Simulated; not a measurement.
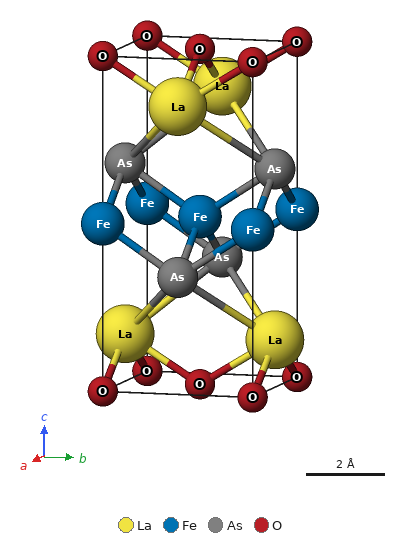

**Figure 1.** The structure (ball-and-stick view of the cell of the calculation, seen slightly off an axis). An atom can appear more than once, as a periodic image.

# Single-point calculation, with input and output: LaFeAsO

- system: LaFeAsO (P4/nmm, 8 atoms in the cell)
- method: DFT PBE, scalar-relativistic, plane waves, PAW, spin-polarised

The structure derives from an entry of the Crystallography Open Database. Figures and captions count atoms from 1; the log counts them from 0 in places.

Input
```yaml
crystal:
  lattice:
    - [4.03533, 0.0, 0.0]
    - [0.0, 4.03533, 0.0]
    - [0.0, 0.0, 8.7409]
  atoms:
    - { symbol: La, position: [0.5, 0.0, 0.14154] }
    - { symbol: La, position: [0.0, 0.5, 0.85846] }
    - { symbol: Fe, position: [0.0, 0.0, 0.5], spin: 1.89 }
    - { symbol: Fe, position: [0.5, 0.5, 0.5], spin: -1.89 }
    - { symbol: As, position: [0.5, 0.0, 0.6512] }
    - { symbol: As, position: [0.0, 0.5, 0.3488] }
    - { symbol: O, position: [0.0, 0.0, 0.0], spin: -0.01 }
    - { symbol: O, position: [0.5, 0.5, 0.0], spin: 0.01 }
magnetization:
  spin_polarized: true
basis:
  ecutwfc: 420
  fft_grid_basis: typed
kpoints:
  mp_grid: { grid: [6, 6, 4] }
hamiltonian:
  xc: pbe
  pseudopotentials: { kind: paw }
scf:
  occupations: { method: gaussian, width: 0.05 }
  n_extra_bands: 10
output:
  forces: true
  stress: false
  eigenvalues: true
  bader: false
  write_density: false
  volumetric_format: npy
  populations: true
  band_densities:
    - { e_range: [-0.25, 0.25] }
    - { e_range: [-1.2, 0.0] }
    - { e_range: [0.0, 1.2] }
    - { e_range: [-5.53, -3.67] }
    - { e_range: [-3.67, -1.84] }
    - { e_range: [-11.91, -10.64] }
    - { e_range: [-16.25, -13.88] }
  dos:
    e_range: [-30, 8]
    de: 0.02
    method: { smearing: { sigma: 0.03, scheme: gaussian } }
    projected: { site_lists: { As: [As], Fe: [Fe], La: [La], O: [O] } }
checkpoint:
  read: start.run
  write: ck
  compress: false
  write_wavefunctions: false
  write_every: 100000
```

Run on 2 threads of Arm Neoverse N1, 98 GiB of memory available, shared host.

Run as:
```bash
dft run input.yaml --threads 2 --pin off --max-ram 4096MiB --backend cpu --events-out ev --progress --plain --runs-dir out
```

Log
```
Warning: checkpoint.read: spin seed differs: saved 5a2ced4d8a3d…, current 296f47307990…; the loaded state replaces the seed-built initial guess (but the starting_ns of a DFT+U solve that opens without the state's occupation matrices), so the run may converge into the producing seed's basin, or, where the symmetry group that follows from this deck's starting moments and starting_ns does not hold the saved magnetisation, lose that magnetisation at its first build. Where atoms have moved since the state was saved, this difference can also decide whether moments are moved with them. A self-consistent run of this deck without the state starts from its starting moments and, under a DFT+U term, its starting_ns
La: projections on atomic orbitals take those of the free atom [Kr 4d10] 4f0 5s2 5p6 5d1 6s2, of charge +0.00 (hamiltonian.pseudopotentials.projection_atoms); the dataset's partial waves leave at most 1.9e-5 of an orbital's norm unspanned inside its sphere
scf.n_extra_bands = 10 over 48 filled bands (N_el = 96.0): the run solves 58 bands
Engine: dft, aarch64-unknown-linux-gnu
Pseudopotentials: kind: paw
Pseudopotential: La, paw, valence charge 11, recommended cutoff 420 eV (normal), La.paw
Pseudopotential: Fe, paw, valence charge 16, recommended cutoff 420 eV (normal), Fe.paw
Pseudopotential: As, paw, valence charge 15, recommended cutoff 420 eV (normal), As.paw
Pseudopotential: O, paw, valence charge 6, recommended cutoff 420 eV (normal), O.paw
Functional definition: PBE
  parameter kappa = 0.804
  parameter beta = 0.06672455060314922
  exchange = pbe_x(kappa = kappa, mu = beta*pi^2/3)
  correlation = pbe_c(beta = beta)
Crystal: 8 atoms, lattice volume = 142.336 Å³
Basis set: ecut = 420 eV, 2773 PW (Γ), exchange–correlation on 54×54×120 points (8 copies of the dense FFT grid, shifted against one another)
Bands: 58, of which v1, the nominal top of the filled ones, is band 48 counted from 1 (47 counted from 0)
Symmetry: 8 space group operations
k-points: 30 of 144 (time reversal used)
Non-local potential: La, projectors of the file, l = 0: 3, l = 1: 2, l = 2: 2, l = 3: 3
Non-local potential: Fe, projectors of the file, l = 0: 3, l = 1: 2, l = 2: 3, l = 3: 1
Non-local potential: As, projectors of the file, l = 0: 2, l = 1: 2, l = 2: 3, l = 3: 1
Non-local potential: O, projectors of the file, l = 0: 2, l = 1: 2, l = 2: 1
PAW form: soft (Blöchl's): semilocal exchange-correlation on the pseudo side does not see the compensation charge
PAW one-centre angular grid: La, 590 points (default); XC on 64 Gauss nodes
PAW one-centre angular grid: Fe, 590 points (default); XC on 64 Gauss nodes
PAW one-centre angular grid: As, 590 points (default); XC on 64 Gauss nodes
PAW one-centre angular grid: O, 110 points (default); XC on 64 Gauss nodes
Initial density: read from a saved state, or passed on in memory by an earlier SCF of this step, an earlier step, the calling program or the single point that the run made first
Stability of the state it starts from, as read at its close in the collinear treatment: not read negative (lowest Ritz value 0.21 of the free energy's curvature over one without interaction, by its minimisation under the symmetry group of the SCF that read it); nothing settles its magnetic order
Starting moments: Σ|m| = 3.8 μB on 4 of 8 sites; this step starts from the density that it was given
Initial wavefunctions: pseudopotential atomic-orbital guess
Functional: x = pbe(κ = 0.804, μ = 0.2195149727645171), c = pbe(β = 0.06672455060314922)
iter 1 solved again at ethr=2.85e-6 eV; its pass at ethr=3.10e-3 eV (dr2=2.74e-3 eV) is discarded
SCF iter   1: F=—  HF=-32317.745199 eV  |F-HF|=—  |Δ(HF+E_count)|=         —  Δρ=3.19e-6 (↑3.19e-6 ↓2.52e-6)  dr2=3.33e-8  dr2_m=4.81e-9  M=0.000 μB ∫|m|=4.285 μB  β_m=0.30  ethr=2.85e-6  ⟨swp⟩=2.9  Hψ=20228  notcnv=0
eigensolver tolerance schedule: the retry pair's looser diagonalisation over-reported the residual by 82366.87 of it (diagonalisation noise at an unbounded share of the residual, at the tolerance the schedule requests for it); recorded, not acted on — ethr = c·dr2/N_el stays at c = 1.0e-1
preconditioner: auto → Kerker (q_TF=auto, 2.555 Å⁻¹)  [metal: Δε(μ)=0.004 eV  Ē_g=9.275 eV  σ=0.050 eV  W_gap=0.04  n_scr=38 (ndim 8)  ℏωp=23.3 eV  f_vac=0.000  D(μ)=6.79/eV (n_scr^D=56)]
spin=Collinear: Kerker preconditioning applied to the charge; magnetization (m = ρ↑ − ρ↓) channel mixes plain (no charge-response kernel on spin).
SCF iter   2: F=—  HF=-32317.745197 eV  |F-HF|=—  |Δ(HF+E_count)|=   1.79e-6  Δρ=1.10e-5 (↑1.10e-5 ↓1.01e-5)  dr2=5.81e-7  dr2_m=3.22e-8  M=0.000 μB ∫|m|=4.285 μB  β_m=0.30  ethr=3.46e-11  ⟨swp⟩=11.6  Hψ=19366  notcnv=0
SCF iter   3: F=-32317.745197 eV  HF=-32317.745197 eV  |F-HF|=3.96e-8  |Δ(HF+E_count)|=   1.12e-8  Δρ=3.59e-6 (↑2.78e-6 ↓3.59e-6)  dr2=4.34e-8  dr2_m=5.87e-9  M=0.000 μB ∫|m|=4.285 μB  ethr=3.46e-11  ⟨swp⟩=2.0  Hψ=10541  notcnv=0
SCF 1 converged in 3 iterations: F = -32317.745197 eV  dr2 = 4.34e-8
  greatest PAW one-centre occupation: 1.002 electrons in one spin orbital (limit 2), on the Fe atom at site 2 (counted from 0), in its partial waves of l = 1
NSCF: frozen V_eff on 9 k-points
SCF converged after 3 iterations
Magnetization: 0.0000 μB (48.0000 up, 48.0000 down)
Absolute magnetization: 4.2902 μB (∫|ρ↑−ρ↓|, with the PAW one-centre terms)
Spin contamination: 1.5654 ħ² per cell (⟨S²⟩ above its minimum at these occupations)
Per-site moments (μB) at R_I (Å): [(2.7247900714724788e-8, 0.976292926313931), (2.7247901124907507e-8, 0.976292926313931), (1.8909684597546002, 0.9949430104828288), (-1.8909393857608483, 0.9949430104828288), (2.945999789464251e-6, 0.9949430104828291), (2.9459997898556755e-6, 0.9949430104828288), (-0.005525053981250833, 0.976292926313931), (0.005525952857733571, 0.976292926313931)]
Free energy (F): -32317.745197 eV
Harris-Foulkes:  -32317.745197 eV  (|F-HF|=3.96e-8)
Internal energy: -32317.736705 eV  (E = F + TS)
E sigma→0 (E₀):  -32317.740951 eV
Entropy (-TS):   -0.008492 eV (-1.061 meV/atom)
Fermi energy:    12.641098 eV
--- Per-component energies (eV) ---
  E_band       = -1010.939112
  E_kinetic    = 1647.253236
  E_local      = -12630.916025  (includes V_loc(G=0)·N_el)
  E_nonlocal   = -609.586142
  E_hartree    = 5935.829457
  E_xc         = -822.377308
  E_vxc        = -948.188020  (∫ρ·V_xc dr)
  E_paw        = -17557.697006  (= ΣΔE_a)
  E_vpaw       = -341.161357  (= ΣTr[D̂ρ^β])
  E_aug_tail   = 0.006394  (compensation charges beyond the density's cutoff)
  E_ewald      = -8280.249310
  E_smearing   = -0.008492  (= −TS)
  E_closure    = -0.000000  (closes the sum)
  Σ components = -32317.745197   (vs F -32317.745197, Δ=0.00e0)
--- Forces (eV/Å), atoms counted from 1 ---
  atom   1  La     0.00000000     0.00000000     0.04668997
  atom   2  La     0.00000000     0.00000000    -0.04668997
  atom   3  Fe    -0.00000000     0.00000000     0.00000000
  atom   4  Fe     0.00000000     0.00000000     0.00000000
  atom   5  As     0.00000000     0.00000000    -0.54074455
  atom   6  As    -0.00000000     0.00000000     0.54074455
  atom   7  O     -0.00000000     0.00000000     0.00000000
  atom   8  O      0.00000000     0.00000000     0.00000000
  max |Σ_I F_I| component: 0.00e0 eV/Å
--- Band table (eV; the first three rows and the last of 60) ---
  k-point 0 ↑: bands = ["-75.1818", "-73.0378", "-41.3616", "-41.3616", "-41.0472", "-39.2049", "-39.2049", "-39.0710", "-22.6648", "-22.6631", "-22.6546", "-22.6546", "-22.6534", "-22.6524", "-22.6465", "-22.6465", "-22.6344", "-22.6342", "-19.5350", "-19.3143", "-6.7913", "-5.4639", "-3.4075", "-3.4075", "-3.0319", "-2.9281", "-2.9281", "-1.7500", "0.8292", "1.8832", "7.4792", "7.9074", "8.1629", "8.1629", "8.2213", "9.0472", "9.0472", "9.0817", "9.7383", "9.7383", "10.0259", "10.1956", "10.1956", "11.1259", "12.2369", "12.4688", "12.4688", "12.5413", "13.2052", "13.5126", "14.5758", "14.6839", "14.9519", "14.9519", "15.2352", "15.4299", "15.4299", "15.4950"]
  k-point 1 ↑: bands = ["-75.1818", "-73.0378", "-41.3616", "-41.3616", "-41.0472", "-39.2049", "-39.2049", "-39.0710", "-22.6648", "-22.6631", "-22.6546", "-22.6546", "-22.6534", "-22.6524", "-22.6465", "-22.6465", "-22.6344", "-22.6342", "-19.5349", "-19.3144", "-6.7907", "-5.4639", "-3.4076", "-3.4076", "-3.0470", "-2.9280", "-2.9280", "-1.7217", "0.7965", "1.9073", "7.2720", "7.9030", "8.1498", "8.1498", "8.4791", "9.0832", "9.1285", "9.1285", "9.5984", "9.5984", "10.0259", "10.2765", "10.2765", "11.1931", "12.1866", "12.4657", "12.4657", "12.6028", "13.2053", "13.3198", "14.3149", "14.8414", "14.8414", "14.8604", "15.2343", "15.4924", "15.4924", "15.5461"]
  k-point 2 ↑: bands = ["-75.1818", "-73.0378", "-41.3616", "-41.3616", "-41.0472", "-39.2049", "-39.2049", "-39.0710", "-22.6648", "-22.6631", "-22.6546", "-22.6546", "-22.6534", "-22.6524", "-22.6465", "-22.6465", "-22.6344", "-22.6342", "-19.5349", "-19.3144", "-6.7900", "-5.4639", "-3.4076", "-3.4076", "-3.0616", "-2.9280", "-2.9280", "-1.6935", "0.7645", "1.9304", "7.1289", "7.8992", "8.1376", "8.1376", "8.6731", "9.0866", "9.2854", "9.2854", "9.4019", "9.4019", "10.0259", "10.3380", "10.3380", "11.2771", "12.1243", "12.4626", "12.4626", "12.6690", "13.1401", "13.2053", "14.1555", "14.7557", "14.7557", "14.9322", "15.2334", "15.5294", "15.5294", "15.5514"]
  k-point 29 ↓: bands = ["-75.1816", "-73.0377", "-41.3624", "-41.3624", "-41.0467", "-39.2057", "-39.2057", "-39.0707", "-22.6623", "-22.6623", "-22.6569", "-22.6548", "-22.6535", "-22.6535", "-22.6487", "-22.6466", "-22.6336", "-22.6336", "-19.3207", "-19.3207", "-7.1625", "-7.1546", "-3.3486", "-3.3402", "-3.3361", "-3.3361", "-1.2813", "-1.2722", "1.9543", "1.9543", "7.4330", "7.5155", "7.9481", "7.9481", "9.3775", "9.3775", "9.3809", "9.6012", "9.6429", "9.6576", "10.4427", "10.4427", "10.5543", "10.5631", "10.5631", "10.9204", "11.1236", "12.4293", "12.4293", "12.6353", "13.3011", "13.5723", "15.2483", "15.2486", "15.3504", "15.3504", "15.4627", "15.4633"]
--- Löwdin populations: 8 sites ---
  site symbol       q [e]    m [muB]
     0     La     10.3188    -0.0000
     1     La     10.3188    -0.0000
     2     Fe     15.5275     1.9703
     3     Fe     15.5274    -1.9703
     4     As     15.4425     0.0000
     5     As     15.4425     0.0000
     6      O      6.4809    -0.0057
     7      O      6.4809     0.0057
  spilling = 0.004799 (of n_electrons = 96.000000)
--- Band densities, each state counted as filled ---
  window                                       electrons  max residual (eV)  cut levels
  e_range: [-0.25, 0.25]             1.444444 + 1.444444             7.3e-5           0
  e_range: [-1.2, 0]                 2.902778 + 2.902778             6.4e-6           0
  e_range: [0, 1.2]                  3.055556 + 3.055556             1.3e-4           0
  e_range: [-5.53, -3.67]            5.972222 + 5.972222             4.3e-6           0
  e_range: [-3.67, -1.84]            7.277778 + 7.277778             3.4e-6           0
  e_range: [-11.91, -10.64]          2.000000 + 2.000000             7.4e-7           0
  e_range: [-16.25, -13.88]          6.000000 + 6.000000             1.7e-7           0
```

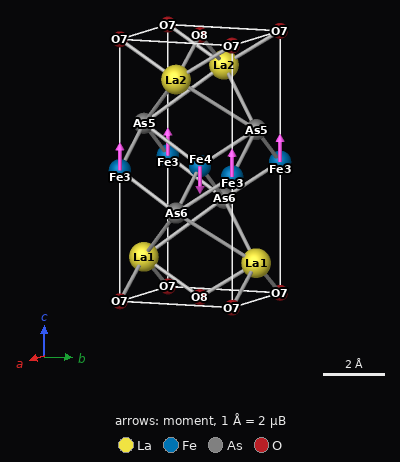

**Figure 2.** Magnetic moments of the sites as pink arrows (ball-and-stick view of the cell of the calculation, seen slightly off an axis; atoms are numbered from 1 in the order of the input); small moments hardly show. The run is collinear, so the axis drawn is arbitrary. Site moments: Fe3 (1.89 μB); Fe4 (−1.89 μB). They are counted near the atoms and needn't add up to the moment of the cell.

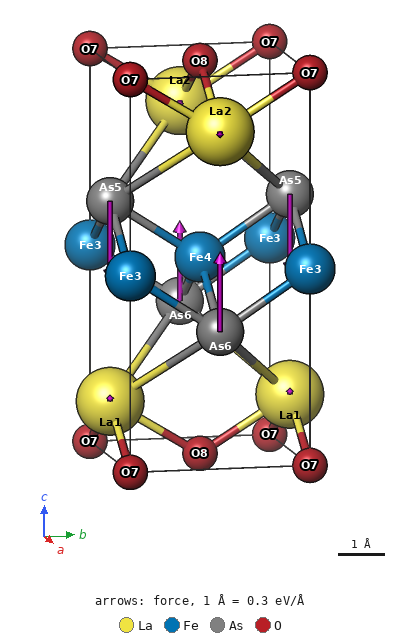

**Figure 3.** Forces on the atoms as pink arrows (ball-and-stick view of the cell of the calculation, seen slightly off an axis; atoms are numbered from 1 in the order of the input). The largest act on As5, As6 (0.54 eV/Å). The geometry is not a stationary point of this energy.

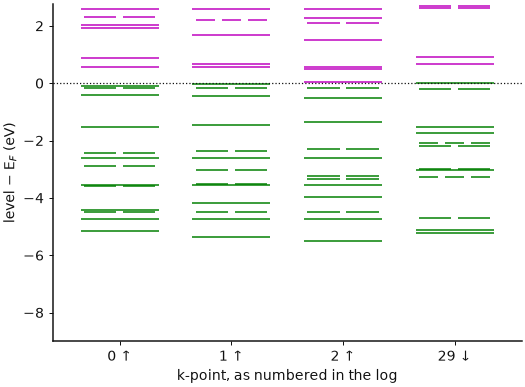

**Figure 4.** Kohn–Sham levels near the Fermi level (dotted) at the few k-points that the log prints; levels within 0.02 eV of each other stand side by side. The system is metallic on the full mesh.

Key numbers

| quantity | value |
| --- | --- |
| outcome | converged |
| space group (tolerance 0.01 Å) | P4/nmm (129) |
| electrons treated | 96 |
| free energy | −32317.7452 eV |
| Fermi energy | 12.641 eV |
| gap on the k-point mesh | none (metallic) |
| net moment of the cell | 0.00 μB |
| integrated absolute moment | 4.29 μB |
| largest force (length of the vector) | 0.541 eV/Å |
| wall time | 73 s (CPU time 2.4 min) |
| peak memory | 0.66 GiB |

The program warns: the state was not tested for a lower one.
